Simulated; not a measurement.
# Single-point calculation, with input and output: Li4NbO5 (charge −2)

The run: single-point calculation of Li4NbO5 (defect cell, 10 atoms in the cell, total charge −2). Method and program: DFT PBE, scalar-relativistic, plane waves, PAW, PAW set soft_1, no spin polarisation.

The structure derives from a Materials Project entry. Figures and captions count atoms from 1; the log counts them from 0 in places.

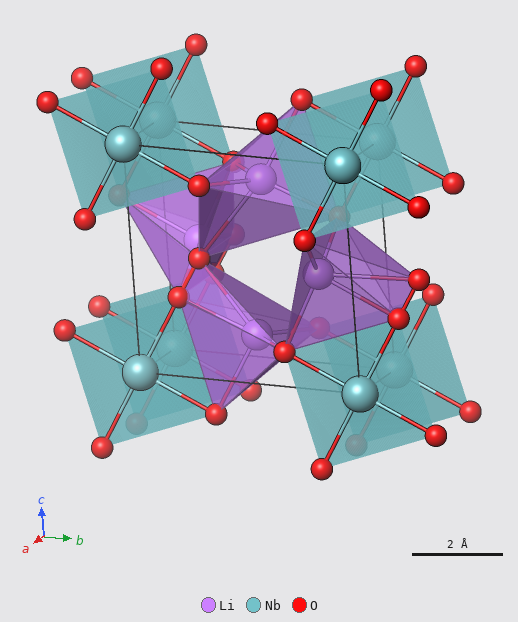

Fig. 1: The input geometry (polyhedral view of the reduced cell, seen slightly off an axis; polyhedra are completed across the faces of the cell). An atom can appear more than once, as a periodic image.

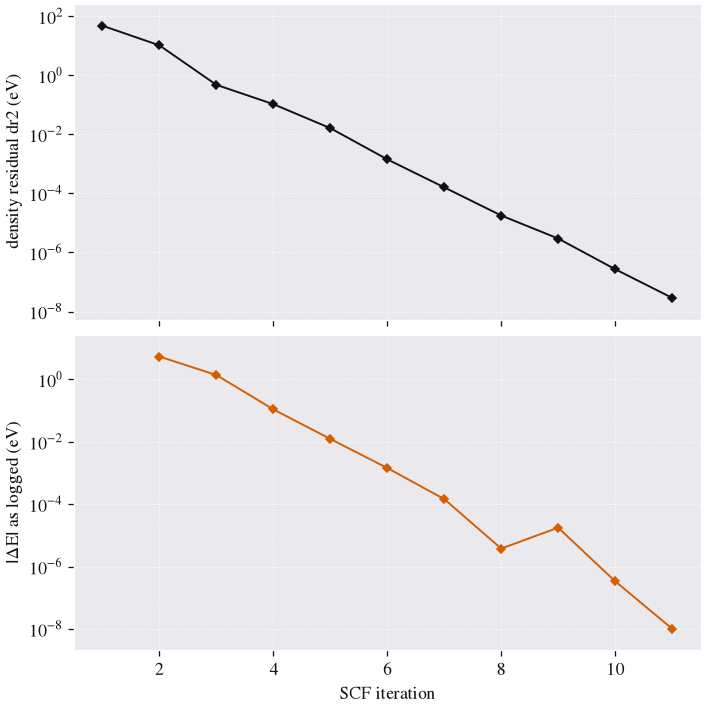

Fig. 2: Convergence of the self-consistent field: density residual dr2 and size of the energy change against the SCF iteration. The residual falls at every step.

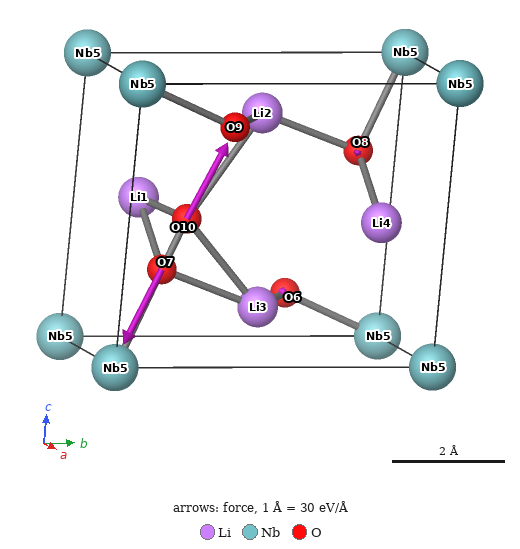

Fig. 3: Forces on the atoms as pink arrows (ball-and-stick view of the reduced cell, seen slightly off an axis; atoms are numbered from 1 in the order of the input); the smallest are left out. The largest act on O10 (46.82 eV/Å); O7 (45.49 eV/Å). The geometry is not a stationary point of this energy.

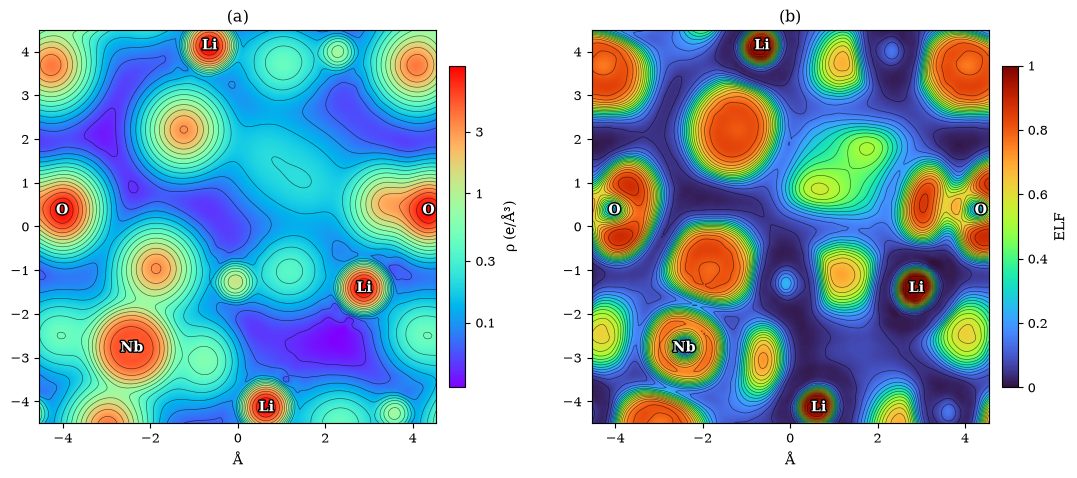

Fig. 4: (a) valence electron density; (b) electron localisation function on the (111) plane of the calculation cell. Atoms in the plane: Li, Nb and O. Away from the nuclei the density in this plane falls to 0.03 e/Å³ at its lowest. The strong features right at Li and Nb lie inside the PAW spheres (semicore, d or f shells) and say nothing about bonding. The fields are those of the smooth PAW valence density.

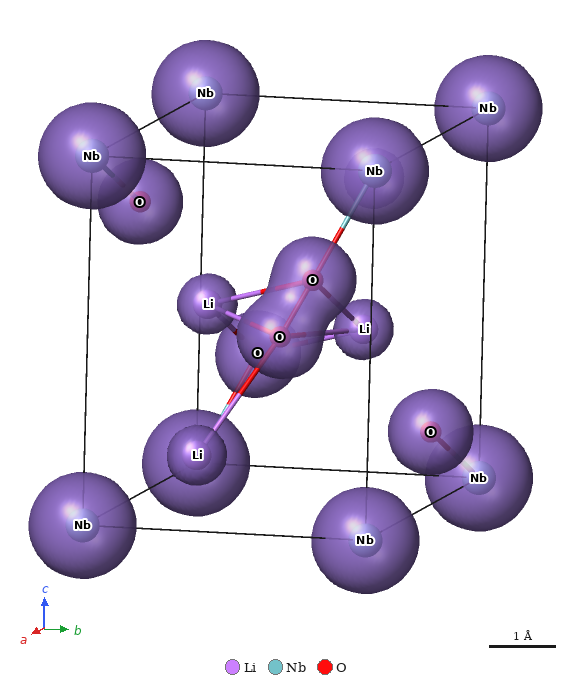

Fig. 5: Isosurface of the valence pseudo-density at 1.5 e/Å³ (purple), seen slightly off an axis. Sticks mark near contacts. The outline is the calculation cell. At this value the density breaks into separate islands; it holds about 60 % of the electrons treated as valence (semicore included). It is pinched off along the Li–O (1.70 Å), Nb–O (1.95 Å) and Li–O (1.94 Å) contacts. On the grid the lowest density along these lines, outside the cores, is 5.8 e/Å³ (O–O, 1.01 Å), 0.53 e/Å³ (Li–O, 1.70 Å), 0.93 e/Å³ (Nb–O, 1.95 Å) and 0.32 e/Å³ (Li–O, 1.94 Å).

These pictures come from the run below.

The input
```yaml
crystal:
  lattice:
    - [-3.8511876478, 3.8511876478, 1.647861765]
    - [3.8511876478, -3.8511876478, 1.647861765]
    - [3.8511876478, 3.8511876478, -1.647861765]
  atoms:
    - { symbol: Li, position: [0.3340188153, 0.1578391986, 0.4918580139] }
    - { symbol: Li, position: [0.8421608014, 0.3340188153, 0.1761796167] }
    - { symbol: Li, position: [0.1578391986, 0.6659811847, 0.8238203833] }
    - { symbol: Li, position: [0.6659811847, 0.8421608014, 0.5081419861] }
    - { symbol: Nb, position: [0.0, 0.0, 0.0] }
    - { symbol: O, position: [0.7594283594, 0.0788716348, 0.8382999942] }
    - { symbol: O, position: [0.9211283652, 0.7594283594, 0.6805567246] }
    - { symbol: O, position: [0.0788716348, 0.2405716406, 0.3194432754] }
    - { symbol: O, position: [0.2405716406, 0.9211283652, 0.1617000058] }
    - { symbol: O, position: [0.8816940608, -0.3659811847, -0.4842871239] }
total_charge: -2
basis:
  ecutwfc: 420
kpoints:
  mp_grid: { grid: [8, 8, 8] }
hamiltonian:
  xc: pbe
  pseudopotentials: { kind: paw, paw: { folder: soft_1 } }
scf:
  occupations: { method: gaussian, width: 0.05 }
output:
  forces: true
  stress: true
  eigenvalues: true
  write_density: true
  write_potential: true
  elf: true
  volumetric_format: npy
```

Command:
```bash
dft run input.yaml --threads 4 --pin off --max-ram 8192MiB --backend cpu --events-out ev --progress --plain --runs-dir out
```

What the program printed
```
Engine: dft, x86_64-unknown-linux-gnu
Pseudopotentials: kind: paw
Pseudopotential: Li, paw, valence charge 3, recommended cutoff 420 eV (normal), [file]
Pseudopotential: Nb, paw, valence charge 13, recommended cutoff 420 eV (normal), [file]
Pseudopotential: O, paw, valence charge 6, recommended cutoff 420 eV (normal), [file]
Functional definition: PBE
  parameter kappa = 0.804
  parameter beta = 0.06672455060314922
  exchange = pbe_x(kappa = kappa, mu = beta*pi^2/3)
  correlation = pbe_c(beta = beta)
Crystal: 10 atoms, lattice volume = 97.762 Å³
Basis set: ecut = 420 eV, 1921 PW (Γ), exchange–correlation on 80×80×80 points (8 copies of the dense FFT grid, shifted against one another)
Bands: 39, of which v1, the nominal top of the filled ones, is band 29 counted from 1 (28 counted from 0)
Symmetry: 2 space group operations
Space group: Cm (ITA 8), of the structure as read, at distance tolerance 4.6e-5 Å
k-points: 150 of 512 (time reversal used)
Non-local potential: Li, projectors of the file, l = 0: 3, l = 1: 2, l = 2: 1
Non-local potential: Nb, projectors of the file, l = 0: 3, l = 1: 2, l = 2: 2, l = 3: 1
Non-local potential: O, projectors of the file, l = 0: 2, l = 1: 2, l = 2: 1
PAW form: soft (Blöchl's): semilocal exchange-correlation on the pseudo side does not see the compensation charge
PAW one-centre angular grid: Li, 110 points (default); XC on 96 Gauss nodes
PAW one-centre angular grid: Nb, 590 points (default); XC on 64 Gauss nodes
PAW one-centre angular grid: O, 110 points (default); XC on 64 Gauss nodes
Initial density: superposition of atomic densities (chi_scale 0.1, normalization cell, long waves kept (reshape's long-wave potential 0.18 eV rms))
Initial wavefunctions: pseudopotential atomic-orbital guess
Functional: x = pbe(κ = 0.804, μ = 0.2195149727645171), c = pbe(β = 0.06672455060314922)
SCF iter   1: F=—  HF=-8194.971894 eV  |F-HF|=—  |Δ(HF+E_count)|=         —  Δρ=1.47e-1  dr2=4.81e1  ethr=3.10e-3  ⟨swp⟩=6.3  Hψ=26300  notcnv=0  defer=9
preconditioner: auto → Resta (q_TF=auto, 2.494 Å⁻¹)  ε∞=4.2  [insulator: Δε(μ)=0.308 eV  Ē_g=13.025 eV  σ=0.050 eV  W_gap=1.00  n_scr=20 (ndim 8)  ℏωp=23.5 eV  f_vac=0.000  D(μ)=0.00/eV (n_scr^D=0)  ε∞_Penn≈4.2]
SCF iter   2: F=—  HF=-8189.542634 eV  |F-HF|=—  |Δ(HF+E_count)|=    5.43e0  Δρ=6.32e-2  dr2=1.04e1  ethr=3.10e-3  ⟨swp⟩=3.0  Hψ=12075  notcnv=0  defer=633
preconditioner: auto → Kerker (q_TF=auto, 2.494 Å⁻¹)  [metal: Δε(μ)=0.030 eV  Ē_g=13.245 eV  σ=0.050 eV  W_gap=0.31  n_scr=20 (ndim 8)  ℏωp=23.5 eV  f_vac=0.000  D(μ)=1.56/eV (n_scr^D=8)]
SCF iter   3: F=—  HF=-8188.150295 eV  |F-HF|=—  |Δ(HF+E_count)|=    1.39e0  Δρ=2.70e-2  dr2=4.78e-1  ethr=3.10e-3  ⟨swp⟩=2.9  Hψ=11873  notcnv=0  defer=674
SCF iter   4: F=—  HF=-8188.040454 eV  |F-HF|=—  |Δ(HF+E_count)|=   1.10e-1  Δρ=6.71e-3  dr2=1.06e-1  ethr=8.38e-4  ⟨swp⟩=2.2  Hψ=11584  notcnv=0  defer=641
SCF iter   5: F=—  HF=-8188.028062 eV  |F-HF|=—  |Δ(HF+E_count)|=   1.24e-2  Δρ=2.90e-3  dr2=1.63e-2  ethr=1.86e-4  ⟨swp⟩=2.0  Hψ=6103  notcnv=0  defer=641
SCF iter   6: F=—  HF=-8188.026614 eV  |F-HF|=—  |Δ(HF+E_count)|=   1.45e-3  Δρ=1.11e-3  dr2=1.43e-3  ethr=2.86e-5  ⟨swp⟩=2.0  Hψ=8964  notcnv=0  defer=641
SCF iter   7: F=—  HF=-8188.026467 eV  |F-HF|=—  |Δ(HF+E_count)|=   1.46e-4  Δρ=3.59e-4  dr2=1.61e-4  ethr=2.51e-6  ⟨swp⟩=2.1  Hψ=10354  notcnv=0  defer=631
SCF iter   8: F=—  HF=-8188.026464 eV  |F-HF|=—  |Δ(HF+E_count)|=   3.78e-6  Δρ=9.82e-5  dr2=1.79e-5  ethr=2.83e-7  ⟨swp⟩=2.0  Hψ=8736  notcnv=0  defer=631
SCF iter   9: F=—  HF=-8188.026481 eV  |F-HF|=—  |Δ(HF+E_count)|=   1.77e-5  Δρ=4.22e-5  dr2=2.97e-6  ethr=3.15e-8  ⟨swp⟩=2.1  Hψ=7259  notcnv=0  defer=631
SCF iter  10: F=—  HF=-8188.026481 eV  |F-HF|=—  |Δ(HF+E_count)|=   3.39e-7  Δρ=1.29e-5  dr2=2.72e-7  ethr=5.21e-9  ⟨swp⟩=2.0  Hψ=6918  notcnv=0  defer=631
SCF iter  11: F=-8188.026481 eV  HF=-8188.026481 eV  |F-HF|=6.36e-9  |Δ(HF+E_count)|=   1.02e-8  Δρ=3.82e-6  dr2=2.91e-8  ethr=1.75e-10  ⟨swp⟩=16.9  Hψ=42412  notcnv=0
SCF 1 converged in 11 iterations: F = -8188.026481 eV  dr2 = 2.91e-8
  greatest PAW one-centre occupation: 1.000 electrons in one spin orbital (limit 2), on the Li atom at site 0 (counted from 0), in its partial waves of l = 0
SCF converged after 11 iterations
Free energy (F): -8188.026481 eV
Harris-Foulkes:  -8188.026481 eV  (|F-HF|=6.36e-9)
Internal energy: -8188.020880 eV  (E = F + TS)
E sigma→0 (E₀):  -8188.023680 eV
Entropy (-TS):   -0.005601 eV (-0.560 meV/atom)
Fermi energy:    10.547206 eV
--- Per-component energies (eV) ---
  E_band       = -561.679567
  E_kinetic    = 1347.022579
  E_local      = -3719.313445  (includes V_loc(G=0)·N_el)
  E_nonlocal   = 296.428506
  E_hartree    = 1333.770635
  E_xc         = -582.031526
  E_vxc        = -733.331647  (∫ρ·V_xc dr)
  E_paw        = -4004.720977  (= ΣΔE_a)
  E_vpaw       = -420.028607  (= ΣTr[D̂ρ^β])
  E_aug_tail   = 0.005213  (compensation charges beyond the density's cutoff)
  E_ewald      = -2859.181865
  E_smearing   = -0.005601  (= −TS)
  E_closure    = 0.000000  (closes the sum)
  E_deformation_potential = -33.099408  (in the stress; not in F)
  Σ components = -8188.026481   (vs F -8188.026481, Δ=0.00e0)
--- Forces (eV/Å), atoms counted from 1 ---
  atom   1  Li    -0.55729814    -1.14897023     0.00000000
  atom   2  Li     0.25530993    -0.16975197    -0.00000000
  atom   3  Li     0.03297529     0.79755209    -0.00000000
  atom   4  Li     0.23803534    -0.53814961    -0.00000000
  atom   5  Nb    -0.69423377     0.78457296     0.00000000
  atom   6  O      1.24366776    -4.13861889    -0.00000000
  atom   7  O     43.61688933    12.93104308    -0.00000000
  atom   8  O      3.07786722     1.48068968    -0.00000000
  atom   9  O     -2.03204022     2.27184934     0.00000000
  atom  10  O    -45.18127461   -12.27012252     0.00000000
  max |Σ_I F_I| component: 1.02e-4 eV/Å
--- Stress (GPa, compression-positive) ---
       72.085573      23.360917      -0.000000
       23.360915       9.458168      -0.000000
       -0.000000      -0.000000     -11.374434
  P = ⅓ Tr σ = 23.3898 GPa (233.898 kbar)
--- Band table (eV; the first three rows and the last of 150) ---
  k-point 0: bands = ["-46.0290", "-38.8231", "-38.5548", "-38.5238", "-37.7020", "-25.9935", "-22.7887", "-22.6711", "-21.6094", "-10.6494", "-10.4359", "-9.5130", "-7.3103", "-4.3251", "-4.2716", "-2.5591", "2.1016", "2.7856", "3.3273", "3.8769", "4.0411", "4.1426", "4.7207", "5.0328", "5.1389", "6.6635", "7.0330", "7.1500", "10.9044", "11.4861", "11.5633", "11.6366", "12.3737", "13.0516", "14.8222", "15.4050", "15.7173", "16.5694", "17.2691"]
  k-point 1: bands = ["-46.0290", "-38.8231", "-38.5548", "-38.5238", "-37.7020", "-25.9937", "-22.7880", "-22.6712", "-21.6094", "-10.6507", "-10.4357", "-9.5162", "-7.3036", "-4.3206", "-4.2708", "-2.5703", "2.0788", "2.8225", "3.3162", "3.8782", "3.9899", "4.1979", "4.7138", "5.0385", "5.1480", "6.6004", "7.0925", "7.1285", "10.8930", "11.4892", "11.5711", "11.6651", "12.3242", "13.1632", "14.6461", "15.3190", "15.8071", "16.7436", "17.3563"]
  k-point 2: bands = ["-46.0290", "-38.8232", "-38.5547", "-38.5238", "-37.7020", "-25.9942", "-22.7863", "-22.6715", "-21.6094", "-10.6510", "-10.4395", "-9.5215", "-7.2885", "-4.3089", "-4.2693", "-2.5962", "2.0112", "2.8825", "3.3558", "3.8817", "3.9363", "4.2509", "4.6691", "5.0652", "5.1687", "6.4991", "7.0731", "7.1881", "10.8784", "11.4939", "11.5922", "11.6313", "12.3720", "13.3662", "14.2136", "15.3063", "16.0433", "16.9888", "17.5540"]
  k-point 149: bands = ["-46.0289", "-38.8230", "-38.5553", "-38.5237", "-37.7021", "-25.9948", "-22.7840", "-22.6719", "-21.6095", "-10.5562", "-10.4193", "-9.6624", "-7.2930", "-4.2681", "-4.2632", "-2.6204", "2.2860", "2.8564", "3.4233", "3.6221", "3.9884", "4.3924", "4.5300", "4.8855", "5.0538", "6.5634", "7.0137", "7.0388", "11.3133", "11.4506", "11.5012", "11.5743", "12.1602", "13.2764", "14.6236", "15.9940", "16.6461", "17.1757", "17.6467"]
```

Results in brief

| quantity | value |
| --- | --- |
| outcome | converged |
| electrons treated | 57 |
| free energy | −8188.0265 eV |
| Fermi energy | 10.547 eV |
| gap on the k-point mesh | none (metallic) |
| pressure | 23.39 GPa |
| largest force (length of the vector) | 46.818 eV/Å |
| hardware | 4 threads of AMD EPYC (Zen 3), 64 GiB of memory available, shared host |
| wall time | 37 s (CPU time 2.4 min) |
| peak memory | 0.72 GiB |

The cell is charged and computed with a neutralising background, so its energy and pressure depend on the cell and aren't those of a real crystal. The cell holds an odd number of electrons but the run has no spin polarisation, so a band is left half filled.
